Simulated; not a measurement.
## Magnetocrystalline anisotropy of FeBiO3

Aim: the direction that the moments of FeBiO3 prefer, and how far the answer is converged.

Method: PBEsol; plane-wave spin-polarised DFT, collinear, default PAW files, self-consistent single point.

### 1. Set-up

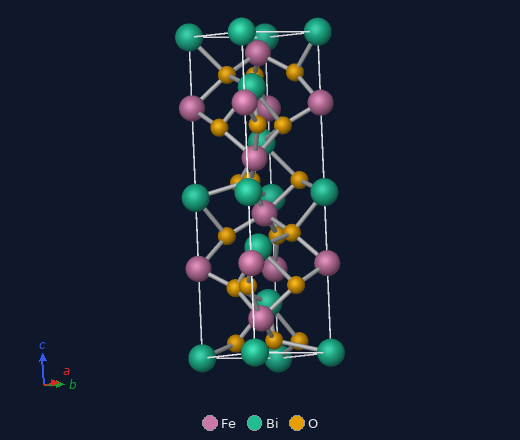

The starting structure, seen slightly off an axis (iron pink, bismuth teal, oxygen orange). This picture shows the conventional cell, with its axes. Bonds to atoms that aren't drawn are left out. Some periodic images of atoms are drawn too.

### 2. Self-consistent state

The anisotropy is taken about the antiferromagnetic state from the start «antiferro +−», the lowest with moments of 4 typed orders that finished; other orders were not tried. Wavevectors q are in fractions of the reciprocal vectors of the smallest cell of the crystal, not of the conventional one.

input.yaml

```yaml
crystal:
  lattice:
    - [2.7938, 1.6130011821, 4.6223333333]
    - [-2.7938, 1.6130011821, 4.6223333333]
    - [0.0, -3.2260023641, 4.6223333333]
  atoms:
    - { symbol: Fe, position: [0.2212, 0.2212, 0.2212], spin: 4.0 }
    - { symbol: Fe, position: [0.7212, 0.7212, 0.7212], spin: -4.0 }
    - { symbol: Bi, position: [0.0, 0.0, 0.0] }
    - { symbol: Bi, position: [0.5, 0.5, 0.5] }
    - { symbol: O, position: [0.3973, 0.5233, 0.9423] }
    - { symbol: O, position: [0.9423, 0.3973, 0.5233] }
    - { symbol: O, position: [0.5233, 0.9423, 0.3973] }
    - { symbol: O, position: [0.4423, 0.0233, 0.8973] }
    - { symbol: O, position: [0.0233, 0.8973, 0.4423] }
    - { symbol: O, position: [0.8973, 0.4423, 0.0233] }
magnetization:
  spin_polarized: true
kpoints:
  mp_grid: { grid: [8, 8, 8] }
hamiltonian:
  xc: pbesol
scf:
  occupations: { method: fermi_dirac, width: 0.05 }
  lower_state_search: "off"
checkpoint:
  write: ground.run
  compress: false
  write_wavefunctions: false
  write_every: 100000
```

Command:

```console
dft run input.yaml --threads 8 --pin off --max-ram 15360MiB --backend cpu --events-out ev --progress --plain --runs-dir out
```

Numbers of over 12 decimals in the logs are rounded to 6 here.

The program printed:

```text
Engine: dft, aarch64-unknown-linux-gnu
Pseudopotentials: kind: paw
Pseudopotential: Fe, paw, valence charge 16, recommended cutoff 420 eV (normal), Fe.paw
Pseudopotential: Bi, paw, valence charge 15, recommended cutoff 420 eV (normal), Bi.paw
Pseudopotential: O, paw, valence charge 6, recommended cutoff 420 eV (normal), O.paw
Functional definition: PBEsol
  exchange = pbesol_x
  correlation = pbesol_c
Crystal: 10 atoms, lattice volume = 124.981 Å³
Basis set: ecut = 420 eV, 2427 PW (Γ)
Bands: 64, of which v1, the nominal top of the filled ones, is band 49 counted from 1 (48 counted from 0)
Symmetry: 3 space group operations
Space group: R3 (ITA 146), of the structure as read, at distance tolerance 5.0e-5 Å
Magnetic group: BNS 161.71 (UNI 1301), of the structure as read, at distance tolerance 5.0e-5 Å
k-points: 90 of 512 (time reversal used)
Non-local potential: Fe, projectors of the file, l = 0: 3, l = 1: 2, l = 2: 3, l = 3: 1
Non-local potential: Bi, projectors of the file, l = 0: 2, l = 1: 2, l = 2: 2, l = 3: 2
Non-local potential: O, projectors of the file, l = 0: 2, l = 1: 2, l = 2: 1
PAW form: soft (Blöchl's): semilocal exchange-correlation on the pseudo side does not see the compensation charge
PAW frozen core: Fe, regenerated for the run's functional, and the local potential with it (the file was generated under x = pbe(κ = 0.804, μ = 0.219515), c = pbe(β = 0.066725))
PAW frozen core: Bi, regenerated for the run's functional, and the local potential with it (the file was generated under x = pbe(κ = 0.804, μ = 0.219515), c = pbe(β = 0.066725))
PAW frozen core: O, regenerated for the run's functional, and the local potential with it (the file was generated under x = pbe(κ = 0.804, μ = 0.219515), c = pbe(β = 0.066725))
PAW one-centre angular grid: Fe, 590 points (default); XC on 64 Gauss nodes
PAW one-centre angular grid: Bi, 590 points (default); XC on 64 Gauss nodes
PAW one-centre angular grid: O, 110 points (default); XC on 64 Gauss nodes
Initial density: superposition of atomic densities (chi_scale 0.1, normalization cell, long waves kept (reshape's long-wave potential 0.01 eV rms))
Starting moments: Σ|m| = 8 μB on 2 of 10 sites
Starting magnetic order: altermagnet, g-wave, bulk spin-momentum locking; spin-degenerate planes through Γ normal to [0 1 -1], [1 -1 0], [1 0 -1] of the run's lattice
Initial wavefunctions: pseudopotential atomic-orbital guess
Functional: x = pbesol(κ = 0.804, μ = 0.123457), c = pbesol(β = 0.046)
SCF iter   1: F=—  HF=-36749.831865 eV  |F-HF|=—  |Δ(HF+E_count)|=         —  Δρ=1.65e-1 (↑1.65e-1 ↓1.65e-1)  dr2=9.56e1  dr2_m=1.07e1  M=-0.000 μB ∫|m|=3.825 μB  β_m=0.30  ethr=3.10e-3  ⟨swp⟩=6.0  Hψ=41477  notcnv=0  defer=62
preconditioner: auto → Kerker (q_TF=auto, 2.620 Å⁻¹)  [metal: Δε(μ)=0.004 eV  Ē_g=15.335 eV  σ=0.050 eV  W_gap=0.02  n_scr=32 (ndim 8)  ℏωp=30.1 eV  f_vac=0.000  D(μ)=7.99/eV (n_scr^D=64)]
spin=Collinear: Kerker preconditioning applied to the charge; magnetization (m = ρ↑ − ρ↓) channel mixes plain (no charge-response kernel on spin).
SCF iter   2: F=—  HF=-36747.294624 eV  |F-HF|=—  |Δ(HF+E_count)|=    2.54e0  Δρ=7.36e-2 (↑7.36e-2 ↓7.36e-2)  dr2=1.75e1  dr2_m=7.37e-1  M=0.000 μB ∫|m|=8.630 μB  β_m=0.30  ethr=3.10e-3  ⟨swp⟩=4.0  Hψ=27918  notcnv=0  defer=720
preconditioner: auto → Resta (q_TF=auto, 2.620 Å⁻¹)  ε∞=4.5  [insulator: Δε(μ)=0.938 eV  Ē_g=15.984 eV  σ=0.050 eV  W_gap=1.00  n_scr=32 (ndim 8)  ℏωp=30.1 eV  f_vac=0.000  D(μ)=0.00/eV (n_scr^D=0)  ε∞_Penn≈4.5]
spin=Collinear: Resta preconditioning applied to the charge; magnetization (m = ρ↑ − ρ↓) channel mixes plain (no charge-response kernel on spin).
SCF iter   3: F=—  HF=-36744.400958 eV  |F-HF|=—  |Δ(HF+E_count)|=    2.89e0  Δρ=3.71e-2 (↑3.71e-2 ↓3.71e-2)  dr2=4.07e0  dr2_m=2.73e-1  M=-0.000 μB ∫|m|=8.347 μB  β_m=0.30  ethr=3.10e-3  ⟨swp⟩=3.0  Hψ=24780  notcnv=0  defer=718
Mixer restart at iter 3: flushing history
spin-set hold released at iteration 3 (the charge has settled, or the pull on large starting moments outlasts its swing): the magnetisation degrees of freedom join the quasi-Newton model from the next iteration; the mixer history was flushed
SCF iter   4: F=—  HF=-36743.944109 eV  |F-HF|=—  |Δ(HF+E_count)|=   4.57e-1  Δρ=1.40e-2 (↑1.40e-2 ↓1.40e-2)  dr2=5.88e-1  dr2_m=4.49e-2  M=-0.000 μB ∫|m|=7.921 μB  β_m=0.32  ethr=3.10e-3  ⟨swp⟩=2.2  Hψ=18397  notcnv=0  defer=718
SCF iter   5: F=—  HF=-36743.973573 eV  |F-HF|=—  |Δ(HF+E_count)|=   2.95e-2  Δρ=1.11e-2 (↑1.11e-2 ↓1.11e-2)  dr2=3.14e-1  dr2_m=3.16e-2  M=0.000 μB ∫|m|=8.039 μB  β_m=0.61  ethr=6.00e-4  ⟨swp⟩=2.0  Hψ=11969  notcnv=0  defer=718
SCF iter   6: F=—  HF=-36744.045570 eV  |F-HF|=—  |Δ(HF+E_count)|=   7.20e-2  Δρ=2.37e-3 (↑2.37e-3 ↓2.27e-3)  dr2=1.73e-2  dr2_m=2.03e-3  M=-0.000 μB ∫|m|=8.127 μB  β_m=0.72  ethr=3.20e-4  ⟨swp⟩=3.0  Hψ=21604  notcnv=0  defer=718
SCF iter   7: F=—  HF=-36744.045546 eV  |F-HF|=—  |Δ(HF+E_count)|=   2.43e-5  Δρ=9.02e-4 (↑9.02e-4 ↓5.10e-4)  dr2=2.17e-3  dr2_m=8.90e-5  M=0.000 μB ∫|m|=8.110 μB  β_m=0.76  ethr=1.77e-5  ⟨swp⟩=2.3  Hψ=17431  notcnv=0  defer=718
SCF iter   8: F=—  HF=-36744.046490 eV  |F-HF|=—  |Δ(HF+E_count)|=   9.44e-4  Δρ=1.64e-3 (↑1.16e-3 ↓1.64e-3)  dr2=1.00e-2  dr2_m=2.68e-4  M=-0.000 μB ∫|m|=8.110 μB  β_m=0.55  ethr=2.21e-6  ⟨swp⟩=2.0  Hψ=20680  notcnv=0  defer=718  recentre
SCF iter   9: F=—  HF=-36744.045800 eV  |F-HF|=—  |Δ(HF+E_count)|=   6.91e-4  Δρ=5.97e-4 (↑5.97e-4 ↓3.57e-4)  dr2=1.16e-3  dr2_m=3.18e-5  M=0.000 μB ∫|m|=8.112 μB  β_m=0.56  ethr=2.21e-6  ⟨swp⟩=2.0  Hψ=19749  notcnv=0  defer=718
SCF iter  10: F=—  HF=-36744.045829 eV  |F-HF|=—  |Δ(HF+E_count)|=   2.88e-5  Δρ=6.89e-5 (↑6.08e-5 ↓6.89e-5)  dr2=2.23e-5  dr2_m=5.24e-7  M=0.000 μB ∫|m|=8.116 μB  β_m=0.67  ethr=1.18e-6  ⟨swp⟩=1.5  Hψ=11352  notcnv=0  defer=718
SCF iter  11: F=—  HF=-36744.045834 eV  |F-HF|=—  |Δ(HF+E_count)|=   4.80e-6  Δρ=4.94e-5 (↑4.80e-5 ↓4.94e-5)  dr2=5.27e-6  dr2_m=1.34e-6  M=-0.000 μB ∫|m|=8.117 μB  β_m=0.84  ethr=2.28e-8  ⟨swp⟩=2.2  Hψ=15507  notcnv=0  defer=718
SCF iter  12: F=—  HF=-36744.045834 eV  |F-HF|=—  |Δ(HF+E_count)|=   9.87e-7  Δρ=1.23e-5 (↑1.05e-5 ↓1.23e-5)  dr2=4.12e-7  dr2_m=4.31e-8  M=0.000 μB ∫|m|=8.117 μB  β_m=0.83  ethr=5.37e-9  ⟨swp⟩=2.5  Hψ=15090  notcnv=0  defer=718
SCF iter  13: F=-36744.045834 eV  HF=-36744.045835 eV  |F-HF|=4.91e-8  |Δ(HF+E_count)|=   8.86e-9  Δρ=4.74e-6 (↑4.74e-6 ↓3.98e-6)  dr2=6.32e-8  dr2_m=5.97e-9  M=0.000 μB ∫|m|=8.117 μB  ethr=1.02e-10  ⟨swp⟩=3.0  Hψ=25131  notcnv=0
SCF 1 converged in 13 iterations: F = -36744.045834 eV  dr2 = 6.32e-8
[...]
SCF converged after 13 iterations
Magnetization: 0.0000 μB (49.0000 up, 49.0000 down)
Absolute magnetization: 8.1207 μB (∫|ρ↑−ρ↓|, with the PAW one-centre terms)
Spin contamination: 4.2870 ħ² per cell (⟨S²⟩ above its minimum at these occupations)
Per-site moments (μB) at R_I (Å): [(3.428091, 0.800405), (-3.428084, 0.800405), (-0.000672818, 0.954610), (0.000672645, 0.954610), (0.064986, 0.800405), (0.064986, 0.800405), (0.064986, 0.800405), (-0.064989, 0.800405), (-0.064989, 0.800405), (-0.064989, 0.800405)]
Free energy (F): -36744.045834 eV
Harris-Foulkes:  -36744.045835 eV  (|F-HF|=4.91e-8)
Internal energy: -36744.045793 eV  (E = F + TS)
E sigma→0 (E₀):  -36744.045814 eV
Entropy (-TS):   -0.000042 eV (-0.004 meV/atom)
Fermi energy:    11.849261 eV
--- Per-component energies (eV) ---
  E_band       = -741.912718
  E_kinetic    = 2320.828773
  E_local      = -10012.563605  (includes V_loc(G=0)·N_el)
  E_nonlocal   = 1876.074503
  E_hartree    = 3799.485998
  E_xc         = -966.500465
  E_vxc        = -1144.536097  (∫ρ·V_xc dr)
  E_paw        = -24602.098396  (= ΣΔE_a)
  E_vpaw       = -1380.688582  (= ΣTr[D̂ρ^β])
  E_aug_tail   = 0.015520  (compensation charges beyond the density's cutoff)
  E_ewald      = -9160.037755
  E_core_change = 0.749635  (= ΣΔE_core)
  E_smearing   = -0.000042  (= −TS)
  E_closure    = -0.000000  (closes the sum)
  Σ components = -36744.045834   (vs F -36744.045834, Δ=0.00e0)
```

The job ended after 29 s (8 threads of Arm Neoverse V1, shared host; peak memory 1.3 GiB).

In the SCF lines HF is the Harris–Foulkes energy and dr2 the Hartree energy of the density residual, in eV; the loop may stop once dr2 is under the threshold and the program's other checks hold. Hψ counts applications of the Hamiltonian.

Site moment by atom:

| atom | site moment (μB) |
| --- | --- |
| Fe1 | 3.43 |
| Fe2 | -3.43 |
| Bi3 | 0.00 |
| Bi4 | 0.00 |
| O5 | 0.06 |
| O6 | 0.06 |
| O7 | 0.06 |
| O8 | -0.06 |
| O9 | -0.06 |
| O10 | -0.06 |

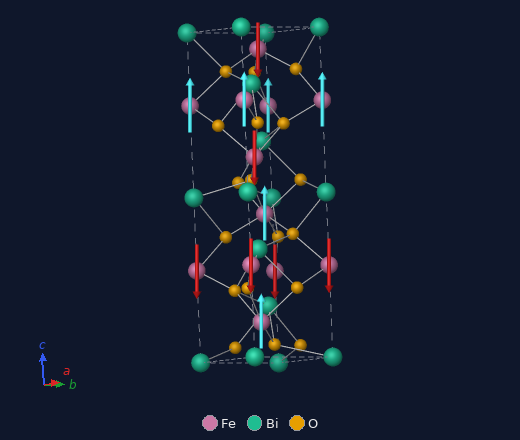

Site moment as arrows, the longest 3.43 μB. Up and down stand for the sign. Arrows give size and sign along the axis of quantisation, drawn up and down the page. The two directions have two colours. Bonds to atoms that aren't drawn are left out. Some periodic images of atoms are drawn too.

### 3. Anisotropy on a 8×8×8 mesh

Without spin–orbit coupling the computed energy does not depend on the moments' direction. This run adds it in second variation and turns the moments along several directions.

Edit input.yaml of step 2 so:

```diff
@@ -6,4 +6,4 @@
   atoms:
-    - { symbol: Fe, position: [0.2212, 0.2212, 0.2212], spin: 4.0 }
-    - { symbol: Fe, position: [0.7212, 0.7212, 0.7212], spin: -4.0 }
+    - { symbol: Fe, position: [0.2212, 0.2212, 0.2212], spin: 3.4 }
+    - { symbol: Fe, position: [0.7212, 0.7212, 0.7212], spin: -3.4 }
     - { symbol: Bi, position: [0.0, 0.0, 0.0] }
@@ -25,6 +25,8 @@
   lower_state_search: "off"
+output:
+  eigenstates:
+    nscf_kmesh: { grid: [8, 8, 8] }
+    top_band: c98
+    magnetocrystalline_anisotropy: {}
 checkpoint:
-  write: ground.run
-  compress: false
-  write_wavefunctions: false
-  write_every: 100000
+  read: ground.run
```

The program printed:

```text
Warning: checkpoint.read: spin seed differs: saved …, current …; the loaded state replaces the seed-built initial guess (but the starting_ns of a DFT+U solve that opens without the state's occupation matrices), so the run may converge into the producing seed's basin, or, where the symmetry group that follows from this deck's starting moments and starting_ns does not hold the saved magnetisation, lose that magnetisation at its first build. Where atoms have moved since the state was saved, this difference can also decide whether moments are moved with them. A self-consistent run of this deck without the state starts from its starting moments and, under a DFT+U term, its starting_ns
[...]
Crystal: 10 atoms, lattice volume = 124.981 Å³
Basis set: ecut = 420 eV, 2427 PW (Γ)
Bands: 63, of which v1, the nominal top of the filled ones, is band 49 counted from 1 (48 counted from 0)
Symmetry: 3 space group operations
[...]
k-points: 90 of 512 (time reversal used)
[...]
Stability of the state it starts from, as read at its close in the collinear treatment: not read negative (Ritz values of 1 − χ₀K, real part plus size of imaginary part, from 0.95 to 0.98, by its mixing steps under the symmetry group of the SCF that read it); its run was given moments
Starting moments: Σ|m| = 6.8 μB on 2 of 10 sites; this step starts from the density that it was given
[...]
iter 1 solved again at ethr=3.83e-8 eV; its pass at ethr=3.10e-3 eV (dr2=3.75e-5 eV) is discarded
[...]
SCF iter   2: F=-36744.045834 eV  HF=-36744.045834 eV  |F-HF|=2.05e-9  |Δ(HF+E_count)|=   3.84e-8  Δρ=1.31e-6 (↑1.31e-6 ↓1.14e-6)  dr2=7.66e-9  dr2_m=1.75e-10  M=-0.000 μB ∫|m|=8.117 μB  ethr=6.59e-11  ⟨swp⟩=7.2  Hψ=39200  notcnv=0
SCF 1 converged in 2 iterations: F = -36744.045834 eV  dr2 = 7.66e-9
[...]
NSCF: frozen V_eff on 90 k-points
Magnetocrystalline anisotropy: 0 of 90 k-points coupled
Magnetocrystalline anisotropy: 39 of 90 k-points coupled
Magnetocrystalline anisotropy: 78 of 90 k-points coupled
Magnetocrystalline anisotropy: 90 of 90 k-points coupled
SCF converged after 2 iterations
Magnetization: -0.0000 μB (49.0000 up, 49.0000 down)
Absolute magnetization: 8.1208 μB (∫|ρ↑−ρ↓|, with the PAW one-centre terms)
[...]
Per-site moments (μB) at R_I (Å): [(3.428114, 0.800405), (-3.428119, 0.800405), (-0.00067264, 0.954610), (0.000672798, 0.954610), (0.064986, 0.800405), (0.064986, 0.800405), (0.064986, 0.800405), (-0.064984, 0.800405), (-0.064984, 0.800405), (-0.064984, 0.800405)]
Free energy (F): -36744.045834 eV
[...]
Internal energy: -36744.045793 eV  (E = F + TS)
E sigma→0 (E₀):  -36744.045814 eV
Entropy (-TS):   -0.000042 eV (-0.004 meV/atom)
Fermi energy:    11.849329 eV
[...]
--- Band table (eV; the first three rows and the last of 180) ---
  k-point 0 ↑: bands = [... 45 lower, 9.7810, 10.2126, 10.8550, 10.8550, 12.3778, 12.3783, 12.3783, 14.4931, ... 10 higher]
  k-point 1 ↑: bands = [... 45 lower, 9.8639, 10.2657, 10.9184, 10.9659, 12.3608, 12.3872, 12.4627, 14.4046, ... 10 higher]
  k-point 2 ↑: bands = [... 45 lower, 9.9223, 10.3073, 11.0640, 11.1228, 12.3758, 12.4283, 12.5947, 14.2040, ... 10 higher]
  k-point 89 ↓: bands = [... 45 lower, 9.9685, 10.5962, 11.4333, 11.4333, 12.3090, 12.5143, 12.5143, 14.0296, ... 10 higher]
```

The job ended after 2.9 min (8 threads; peak memory 2.3 GiB).

Numbers from this step:

| Item | Value |
| --- | --- |
| free energy | -36744.0458 eV |
| gap by band count | 0.8696 eV |
| symmetry operations | 3 |
| final state | antiferromagnetic |
| kernel scale | 1.025 |
| Goldstone residual | 0.01018 |
| uniaxial constants K1, K2 | -0.8726, -0.01121 meV |
| K1, K2 by tetrahedra | -0.8727, -0.01122 meV |

(Continued in part 2 of 2.)

[Logs and program files are shortened in this print: banners, set-up blocks, solver, clock and traceback lines can be left out without a mark of their own.]

[Logs are printed without paths, hosts, clocks, repeated set-up lines and the standing remarks that a program may print on its own settings, such as how far it seeks lower states.]

[Hosts, paths, dates, database ids (printed as entryN), source tags and the programs' standing remarks are cut or masked in the printed files.]

[Where a cell is said to come from a database of computed structures, the database is the Materials Project.]
